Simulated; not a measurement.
C2H5ClOSi: molecular dynamics

C2H5ClOSi, SMILES ClC1C[SiH2]O1, computed with RKS PBE-d3bjatm/6-31G*.

The geometry comes from this level: PBE0-D4/def2-TZVP. Figures and captions count atoms from 1; the log counts them from 0 in places.

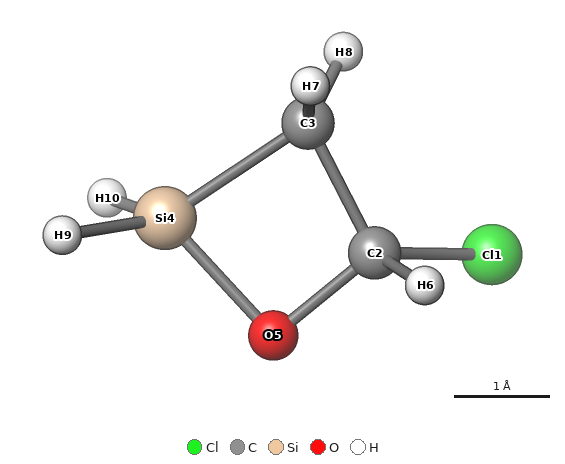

Figure 1. The structure as given in the input (ball-and-stick view, seen at a tilt; atoms are numbered from 1 in the order of the input). Bond lengths as drawn: C–C 1.54 Å, C–Cl 1.80 Å, C–H 1.09 Å, C–O 1.41 Å, C–Si 1.87 Å, H–Si 1.48 Å and O–Si 1.68 Å.

## Input file
```yaml
crystal:
  periodic: [false, false, false]
  atoms:
    - {symbol: Cl, position_ang: [-1.351398, -0.634432, -2.021509]}
    - {symbol: C, position_ang: [-1.005651, -0.120726, -0.336203]}
    - {symbol: C, position_ang: [0.198437, -0.866873, 0.272675]}
    - {symbol: Si, position_ang: [0.933815, 0.854947, 0.314855]}
    - {symbol: O, position_ang: [-0.587972, 1.225817, -0.299547]}
    - {symbol: H, position_ang: [-1.949624, -0.243089, 0.194285]}
    - {symbol: H, position_ang: [-0.034213, -1.325638, 1.233237]}
    - {symbol: H, position_ang: [0.638524, -1.606279, -0.391046]}
    - {symbol: H, position_ang: [1.186517, 1.481060, 1.636542]}
    - {symbol: H, position_ang: [2.054565, 1.184012, -0.600490]}
basis:
  gaussian: {orbitals: "6-31G*"}
hamiltonian: {xc: {name: PBE}, dispersion: d3bjatm}
md: {timestep: 1 fs, n_steps: 30, ensemble: nvt_langevin, temperature: 1500, initial_velocities: maxwell_boltzmann, friction: 0.01, seed: 250}
```

Machine: 4 threads of Arm Neoverse V2, 23 GiB of memory available, shared host.

Launch command:
```bash
dft run in.yaml --threads 4 --pin off --events-out ev --progress --plain --max-ram 10444MiB
```

## The program's output
```
Functional definition: PBE
  name "PBE"
  cite "Perdew, Burke & Ernzerhof, Phys. Rev. Lett. 77, 3865 (1996) doi:10.1103/PhysRevLett.77.3865"
  parent pbe
  parameter kappa = 0.804
  parameter beta = 0.06672455060314922
  exchange = pbe_x(kappa = kappa, mu = beta*pi^2/3)
  correlation = pbe_c(beta = beta)
1118 factors; their error is unknown
mean field evaluation 1: about -24580.1792 eV, gradient 6.0e1 eV
mean field evaluation 2: about -24555.3102 eV, gradient 1.2e2 eV
mean field evaluation 4: about -24587.6248 eV, gradient 9.4e0 eV
mean field evaluation 8: about -24587.8210 eV, gradient 1.4e-1 eV
mean field evaluation 16: about -24587.7336 eV, gradient 2.8e-4 eV
mean field -24587.73362291 eV, -903.5825444774 hartree, gradient 1.8e-5 eV, S^2 0.000000; 0 other end points of the search recorded, 0 dependent functions left out
the calculation of the forces begins
reference -24587.73365501 eV, -903.5825456573 hartree; 28, 28 occupied and 65, 65 virtual orbitals, 1118 factors
md step     0: t =     0.00 fs  T =  1350.0 K  F+E_penalty+E_count = -24587.97903686 eV  E_kin = 1.745010 eV  (28 SCF iters)
these checks for a lower state are left out or cut short: starts, cluster_reference, orbital_swaps, neighbouring_geometries, increment
1118 factors; their error is unknown
mean field -24587.63836182 eV, -903.5790436970 hartree, gradient 2.7e-5 eV, S^2 0.000000; 0 other end points of the search recorded, 0 dependent functions left out
the calculation of the forces begins
reference -24587.63839409 eV, -903.5790448828 hartree; 28, 28 occupied and 65, 65 virtual orbitals, 1118 factors
md step     1: t =     1.00 fs  T =  1324.5 K  F+E_penalty+E_count = -24587.88419152 eV  E_kin = 1.712042 eV  (29 SCF iters, 3 dispersion substeps)
[... from here on the SCF iterations and repeated set-up lines of each step are left out, up to the last step ...]
md step     2: t =     2.00 fs  T =  1106.4 K  F+E_penalty+E_count = -24587.69699804 eV  E_kin = 1.430114 eV  (31 SCF iters, 3 dispersion substeps)
md step     3: t =     3.00 fs  T =  1045.1 K  F+E_penalty+E_count = -24587.57331888 eV  E_kin = 1.350946 eV  (32 SCF iters, 3 dispersion substeps)
md step     4: t =     4.00 fs  T =   909.3 K  F+E_penalty+E_count = -24587.48525195 eV  E_kin = 1.175389 eV  (31 SCF iters, 3 dispersion substeps)
md step     5: t =     5.00 fs  T =   815.2 K  F+E_penalty+E_count = -24587.34150910 eV  E_kin = 1.053761 eV  (31 SCF iters, 3 dispersion substeps)
md step     6: t =     6.00 fs  T =   653.8 K  F+E_penalty+E_count = -24587.16505640 eV  E_kin = 0.845048 eV  (31 SCF iters, 3 dispersion substeps)
md step     7: t =     7.00 fs  T =   546.4 K  F+E_penalty+E_count = -24587.01792238 eV  E_kin = 0.706227 eV  (31 SCF iters, 3 dispersion substeps)
md step     8: t =     8.00 fs  T =   617.9 K  F+E_penalty+E_count = -24586.95012562 eV  E_kin = 0.798743 eV  (31 SCF iters, 3 dispersion substeps)
md step     9: t =     9.00 fs  T =   659.9 K  F+E_penalty+E_count = -24586.96755258 eV  E_kin = 0.852924 eV  (31 SCF iters, 3 dispersion substeps)
md step    10: t =    10.00 fs  T =   703.8 K  F+E_penalty+E_count = -24587.02728868 eV  E_kin = 0.909681 eV  (31 SCF iters, 3 dispersion substeps)
md step    11: t =    11.00 fs  T =   751.7 K  F+E_penalty+E_count = -24587.05728093 eV  E_kin = 0.971679 eV  (31 SCF iters, 3 dispersion substeps)
md step    12: t =    12.00 fs  T =   639.3 K  F+E_penalty+E_count = -24587.06297501 eV  E_kin = 0.826359 eV  (32 SCF iters, 3 dispersion substeps)
md step    13: t =    13.00 fs  T =   683.1 K  F+E_penalty+E_count = -24587.12224159 eV  E_kin = 0.882930 eV  (31 SCF iters, 3 dispersion substeps)
md step    14: t =    14.00 fs  T =   810.8 K  F+E_penalty+E_count = -24587.22715960 eV  E_kin = 1.048008 eV  (31 SCF iters, 3 dispersion substeps)
md step    15: t =    15.00 fs  T =   849.5 K  F+E_penalty+E_count = -24587.25672553 eV  E_kin = 1.098049 eV  (31 SCF iters, 3 dispersion substeps)
md step    16: t =    16.00 fs  T =   791.9 K  F+E_penalty+E_count = -24587.16672233 eV  E_kin = 1.023642 eV  (32 SCF iters, 3 dispersion substeps)
md step    17: t =    17.00 fs  T =   684.7 K  F+E_penalty+E_count = -24587.00527910 eV  E_kin = 0.885026 eV  (32 SCF iters, 3 dispersion substeps)
md step    18: t =    18.00 fs  T =   691.8 K  F+E_penalty+E_count = -24586.89149208 eV  E_kin = 0.894170 eV  (29 SCF iters, 3 dispersion substeps)
md step    19: t =    19.00 fs  T =   625.1 K  F+E_penalty+E_count = -24586.89564494 eV  E_kin = 0.808025 eV  (32 SCF iters, 3 dispersion substeps)
md step    20: t =    20.00 fs  T =   701.2 K  F+E_penalty+E_count = -24587.00496885 eV  E_kin = 0.906402 eV  (32 SCF iters, 3 dispersion substeps)
md step    21: t =    21.00 fs  T =   825.4 K  F+E_penalty+E_count = -24587.13348146 eV  E_kin = 1.066970 eV  (32 SCF iters, 3 dispersion substeps)
md step    22: t =    22.00 fs  T =   884.6 K  F+E_penalty+E_count = -24587.18162820 eV  E_kin = 1.143453 eV  (31 SCF iters, 3 dispersion substeps)
md step    23: t =    23.00 fs  T =   906.4 K  F+E_penalty+E_count = -24587.13878491 eV  E_kin = 1.171661 eV  (31 SCF iters, 3 dispersion substeps)
md step    24: t =    24.00 fs  T =   883.7 K  F+E_penalty+E_count = -24587.09726826 eV  E_kin = 1.142309 eV  (31 SCF iters, 3 dispersion substeps)
md step    25: t =    25.00 fs  T =   952.7 K  F+E_penalty+E_count = -24587.15295674 eV  E_kin = 1.231410 eV  (31 SCF iters, 3 dispersion substeps)
md step    26: t =    26.00 fs  T =  1033.9 K  F+E_penalty+E_count = -24587.23105120 eV  E_kin = 1.336427 eV  (32 SCF iters, 3 dispersion substeps)
md step    27: t =    27.00 fs  T =   975.8 K  F+E_penalty+E_count = -24587.25507899 eV  E_kin = 1.261336 eV  (31 SCF iters, 3 dispersion substeps)
md step    28: t =    28.00 fs  T =   953.6 K  F+E_penalty+E_count = -24587.26272494 eV  E_kin = 1.232621 eV  (31 SCF iters, 3 dispersion substeps)
md step    29: t =    29.00 fs  T =   911.6 K  F+E_penalty+E_count = -24587.30790489 eV  E_kin = 1.178346 eV  (31 SCF iters, 3 dispersion substeps)
these checks for a lower state are left out or cut short: starts, cluster_reference, orbital_swaps, neighbouring_geometries, increment
1118 factors; their error is unknown
mean field -24587.13342293 eV, -903.5604875351 hartree, gradient 1.1e-5 eV, S^2 0.000000; 0 other end points of the search recorded, 0 dependent functions left out
the calculation of the forces begins
reference -24587.13345517 eV, -903.5604887198 hartree; 28, 28 occupied and 65, 65 virtual orbitals, 1118 factors
1118 factors; their error is unknown
mean field evaluation 256: about -24587.1334 eV, gradient 1.1e-5 eV
mean field -24587.13342293 eV, -903.5604875351 hartree, gradient 1.1e-5 eV, S^2 0.000000; 1 other end points of the search recorded, 0 dependent functions left out
the calculation of the forces begins
reference -24587.13345517 eV, -903.5604887198 hartree; 28, 28 occupied and 65, 65 virtual orbitals, 1118 factors
md step    30: t =    30.00 fs  T =   979.5 K  F+E_penalty+E_count = -24587.37787676 eV  E_kin = 1.266111 eV  (51 SCF iters, 3 dispersion substeps)
```

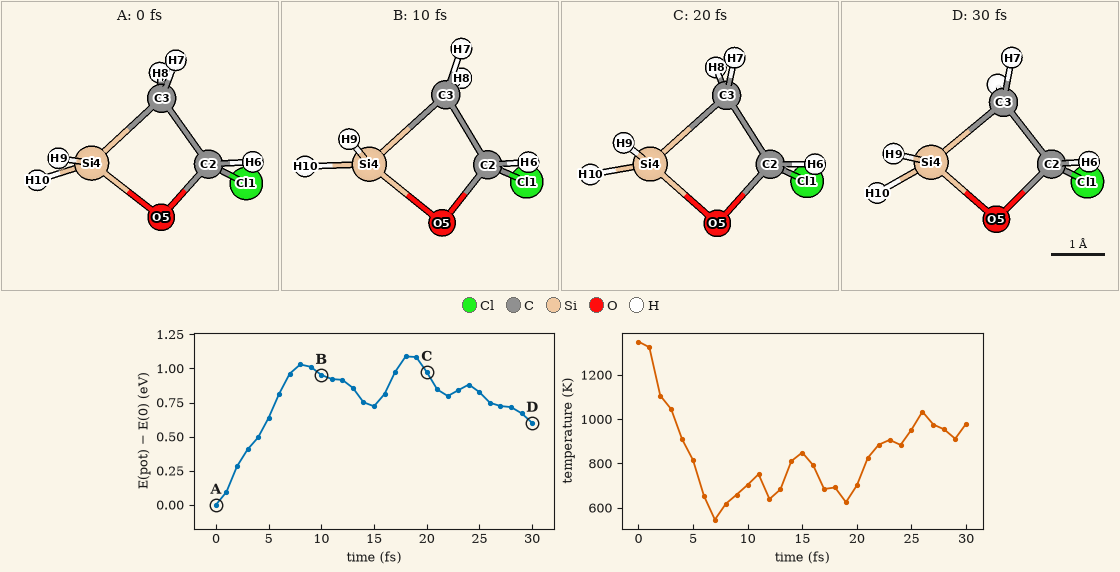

Figure 2. Frames of the molecular dynamics (ball-and-stick, seen at a tilt) above the curves, on which the letters mark them. The trajectory kept here has 31 frames over 30 fs. The temperature starts at 1350 K, ranges from 546 to 1350 K and averages 853 K over the second half. The potential energy ends 0.601 eV above its first value. After an unweighted best fit of the last frame on the first, the root-mean-square displacement is 0.12 Å.

```
Total energy: -24587.37790899 eV, -903.5694722322 hartree
Atom 0 at    -1.345208    -0.567450    -1.985374 Å, force    -0.893783     0.079981    -0.478557 eV/Å
Atom 1 at    -0.984352    -0.297206    -0.287951 Å, force     0.324856     2.234038     1.817562 eV/Å
Atom 2 at     0.325732    -0.937882     0.043048 Å, force     1.728231    -1.886116     2.225330 eV/Å
Atom 3 at     0.940460     0.779595     0.506372 Å, force     1.284870     0.901698    -0.545577 eV/Å
Atom 4 at    -0.573744     1.160846    -0.037024 Å, force    -2.815025    -0.698099    -0.636753 eV/Å
Atom 5 at    -1.808461    -0.513037     0.459322 Å, force     0.261885     0.010498    -1.239783 eV/Å
Atom 6 at     0.344950    -1.631559     0.980419 Å, force    -0.219765     0.568602    -1.708753 eV/Å
Atom 7 at     0.812214    -1.356488    -0.844366 Å, force     0.149421    -0.446265     0.225547 eV/Å
Atom 8 at     1.326284     1.173994     1.908441 Å, force    -0.159412    -0.320177     0.089946 eV/Å
Atom 9 at     1.840443     1.600474    -0.400659 Å, force     0.338722    -0.444159     0.251038 eV/Å
Dipole moment:     0.221463    -0.390777     0.348667 e Å
```

## Trajectory as extended XYZ (Å, eV, eV/Å), 10 of the 31 frames kept, from step=0 to step=30
```
10
Properties=species:S:1:pos:R:3:forces:R:3 step=0 time_fs=0.0 energy=-24587.97904 temperature=1350.0
Cl   -1.3514   -0.6344   -2.0215   -0.1683  -0.2226  -0.6726
C    -1.0057   -0.1207   -0.3362    0.0578  -0.1294   0.2248
C     0.1984   -0.8669    0.2727    0.0629  -0.1798   0.0866
Si    0.9338    0.8549    0.3149    0.7280   0.0113   0.2326
O    -0.5880    1.2258   -0.2995   -0.7418   0.8553  -0.3015
H    -1.9496   -0.2431    0.1943   -0.3481  -0.0410   0.2133
H    -0.0342   -1.3256    1.2332   -0.0791  -0.1814   0.3291
H     0.6385   -1.6063   -0.3910    0.1762  -0.2736  -0.2138
H     1.1865    1.4811    1.6365    0.0650   0.1057   0.2608
H     2.0546    1.1840   -0.6005    0.2474   0.0555  -0.1593
10
Properties=species:S:1:pos:R:3:forces:R:3 step=3 time_fs=3.0 energy=-24587.57332 temperature=1045.1
Cl   -1.3516   -0.6321   -2.0096   -0.3825  -0.1680  -0.8740
C    -0.9904   -0.1272   -0.3603   -0.2311   0.0399   2.0238
C     0.2159   -0.9044    0.2574    0.6299   0.4895  -3.6311
Si    0.9468    0.8761    0.3208   -1.1599  -1.6096  -0.0712
O    -0.6224    1.2515   -0.2873    0.7351   0.1327  -0.2232
H    -1.8683   -0.2529    0.2789   -0.6759  -0.1015  -0.3104
H     0.0599   -1.4817    1.1097   -0.7252  -0.7238   2.1780
H     0.4491   -1.6826   -0.5381    0.7436   0.9167   0.7190
H     1.1156    1.3253    1.6834    0.2148   0.5471   0.9170
H     2.1081    1.1470   -0.4854    0.8512   0.4770  -0.7280
10
Properties=species:S:1:pos:R:3:forces:R:3 step=7 time_fs=7.0 energy=-24587.01792 temperature=546.4
Cl   -1.3508   -0.6312   -1.9968   -0.5450   0.0196  -0.8924
C    -0.9707   -0.1340   -0.3526   -1.5637   0.2119   3.0285
C     0.2314   -0.9498    0.2060   -0.1293  -0.8716   0.2818
Si    0.9649    0.8959    0.3357   -0.7154  -2.0904   0.3737
O    -0.6529    1.2754   -0.2586    1.9068  -0.5029  -0.0964
H    -1.8476   -0.2445    0.3460   -0.0327  -0.1671  -1.0400
H     0.1060   -1.7167    1.1224   -0.1902   2.2569  -1.2833
H     0.3090   -1.6874   -0.6147    1.5155   0.2837   0.0554
H     1.0661    1.1542    1.8328    0.1609   0.4015  -0.5082
H     2.2489    1.1256   -0.4400   -0.4068   0.4585   0.0810
10
Properties=species:S:1:pos:R:3:forces:R:3 step=10 time_fs=10.0 energy=-24587.02729 temperature=703.8
Cl   -1.3463   -0.6300   -1.9947   -0.5246   0.2169  -0.7679
C    -0.9657   -0.1428   -0.3252   -0.5022   0.2313   1.2477
C     0.2427   -0.9998    0.1685   -0.0675   1.2042  -0.4131
Si    0.9697    0.9013    0.3535   -0.1815  -2.2603   0.5375
O    -0.6685    1.2969   -0.2320    2.1521  -1.3370   0.2308
H    -1.8419   -0.2832    0.2940   -0.8373  -0.1304   0.0247
H     0.1115   -1.6945    1.0467   -0.2079   1.1244  -0.1951
H     0.3422   -1.6884   -0.6868    1.3144   0.2226   0.1354
H     1.1105    1.0724    1.9183   -0.0130   0.3815  -1.2482
H     2.3162    1.1531   -0.4266   -1.1327   0.3467   0.4482
10
Properties=species:S:1:pos:R:3:forces:R:3 step=13 time_fs=13.0 energy=-24587.12224 temperature=683.1
Cl   -1.3406   -0.6270   -1.9954   -0.5448   0.3854  -0.5361
C    -0.9747   -0.1535   -0.2893    0.1088   0.0543  -0.2104
C     0.2544   -1.0393    0.1269    0.4134   4.0002  -2.8737
Si    0.9626    0.9019    0.3733   -0.2711  -2.5324   0.2877
O    -0.6622    1.3120   -0.2059    1.6401  -1.9833   0.4317
H    -1.8869   -0.3276    0.2731   -0.4446   0.0753   0.2566
H     0.1125   -1.5918    0.9832   -0.3904  -1.3746   2.4081
H     0.5001   -1.6735   -0.7644    0.4419   0.5122   0.8682
H     1.1598    1.0202    1.9075   -0.1263   0.4659  -0.8412
H     2.2787    1.1765   -0.3876   -0.8270   0.3972   0.2090
10
Properties=species:S:1:pos:R:3:forces:R:3 step=17 time_fs=17.0 energy=-24587.00528 temperature=684.7
Cl   -1.3360   -0.6217   -1.9939   -0.5681   0.4782  -0.3859
C    -0.9941   -0.1750   -0.2506    0.1399  -0.2129  -1.2379
C     0.2846   -1.0588    0.0577   -0.6823   3.2451   3.7655
Si    0.9497    0.8922    0.3999   -1.6129  -3.0347  -0.9199
O    -0.6336    1.3163   -0.1696    0.3308  -2.4873   0.4775
H    -1.9753   -0.3937    0.2742    1.1025   0.4675  -0.1077
H     0.1348   -1.5610    1.1015    0.4537   0.4169  -1.7565
H     0.7577   -1.6540   -0.7100   -0.2028  -0.2265  -0.3745
H     1.1959    0.9999    1.8010    0.0704   0.5594   1.4528
H     2.1328    1.2421   -0.3171    0.9685   0.7942  -0.9135
10
Properties=species:S:1:pos:R:3:forces:R:3 step=20 time_fs=20.0 energy=-24587.00497 temperature=701.2
Cl   -1.3349   -0.6113   -1.9976   -0.6777   0.4720  -0.2060
C    -1.0048   -0.2012   -0.2404    1.6889   0.2865  -2.1018
C     0.3009   -1.0512    0.0257    0.1163   2.5375   4.1386
Si    0.9434    0.8739    0.4264   -0.6820  -2.5752  -1.4436
O    -0.6120    1.2975   -0.1400   -0.5558  -2.4140   0.3356
H    -1.9408   -0.4078    0.2984    0.2566   0.1705   0.2524
H     0.2048   -1.5306    1.0883    0.2487   0.3176  -1.7267
H     0.9220   -1.6483   -0.6654   -0.9734   0.2296  -0.2463
H     1.2292    1.0368    1.8102    0.0670   0.4439   1.5959
H     2.1090    1.3341   -0.3115    0.5116   0.5316  -0.5981
10
Properties=species:S:1:pos:R:3:forces:R:3 step=23 time_fs=23.0 energy=-24587.13878 temperature=906.4
Cl   -1.3366   -0.6002   -1.9920   -0.8711   0.3990  -0.0256
C    -1.0106   -0.2318   -0.2445    2.7167   0.9206  -1.9400
C     0.3066   -1.0287    0.0206    1.3592   3.0085   0.4362
Si    0.9379    0.8460    0.4478    1.4660  -0.9303  -0.7339
O    -0.5921    1.2673   -0.1119   -1.3930  -2.0601   0.0505
H    -1.8670   -0.4182    0.3832   -0.5748  -0.1137   0.2562
H     0.3117   -1.4974    0.9521   -0.3153  -1.3735   1.9568
H     0.9885   -1.5972   -0.6647   -1.3217   0.5279  -0.2381
H     1.2786    1.1160    1.9092   -0.2782  -0.0235  -0.2882
H     2.1129    1.4614   -0.3953   -0.7878  -0.3550   0.5261
10
Properties=species:S:1:pos:R:3:forces:R:3 step=27 time_fs=27.0 energy=-24587.25508 temperature=975.8
Cl   -1.3412   -0.5830   -1.9855   -0.9782   0.2143  -0.2210
C    -1.0040   -0.2766   -0.2730    1.2582   1.5614   0.8256
C     0.3120   -0.9741    0.0207    1.4562   0.4003   3.4586
Si    0.9347    0.8067    0.4805    2.1597   0.6251  -0.5100
O    -0.5782    1.2113   -0.0648   -2.4127  -1.3342  -0.4348
H    -1.8181   -0.4858    0.4814    0.2297   0.0969  -1.1666
H     0.3946   -1.5717    0.9907   -0.5948   0.1957  -1.1077
H     0.9047   -1.4401   -0.7373    0.0005  -0.5252  -0.9647
H     1.3282    1.1718    1.9519   -0.3953  -0.3845  -0.7686
H     2.0032    1.5827   -0.4432   -0.7233  -0.8498   0.8892
10
Properties=species:S:1:pos:R:3:forces:R:3 step=30 time_fs=30.0 energy=-24587.37788 temperature=979.5
Cl   -1.3452   -0.5675   -1.9854   -0.8938   0.0800  -0.4786
C    -0.9844   -0.2972   -0.2880    0.3249   2.2340   1.8176
C     0.3257   -0.9379    0.0430    1.7282  -1.8861   2.2253
Si    0.9405    0.7796    0.5064    1.2849   0.9017  -0.5456
O    -0.5737    1.1608   -0.0370   -2.8150  -0.6981  -0.6368
H    -1.8085   -0.5130    0.4593    0.2619   0.0105  -1.2398
H     0.3449   -1.6316    0.9804   -0.2198   0.5686  -1.7088
H     0.8122   -1.3565   -0.8444    0.1494  -0.4463   0.2255
H     1.3263    1.1740    1.9084   -0.1594  -0.3202   0.0899
H     1.8404    1.6005   -0.4007    0.3387  -0.4442   0.2510
```

## Summary

| quantity | value |
| --- | --- |
| outcome | finished |
| mean temperature over the second half | 853 K |
| trajectory | 30 steps, 30 fs |
| ensemble | nvt_langevin |
| temperature in the input | 1500 K |
| time step | 1 fs |
| potential energy (last step) | −24587.3779 eV |
| mean-field energy (last step) | −24587.1335 eV |
| dispersion energy (last step) | −0.2445 eV |
| SCF solution under orbital rotations (last step) | stable |
| largest force (length of the vector) (last step) | 3.391 eV/Å |
| dipole moment (last step) | 2.73 D |
| wall time | 30 s (CPU time 1.9 min) |
| peak memory | 0.18 GiB |

## Notes

So short a trajectory is not equilibrated. The logged temperature at the start can lie below the typed one, since it is counted over all degrees of freedom. The temperature stays far from the 1500 K of the thermostat over the second half: the run isn't equilibrated.
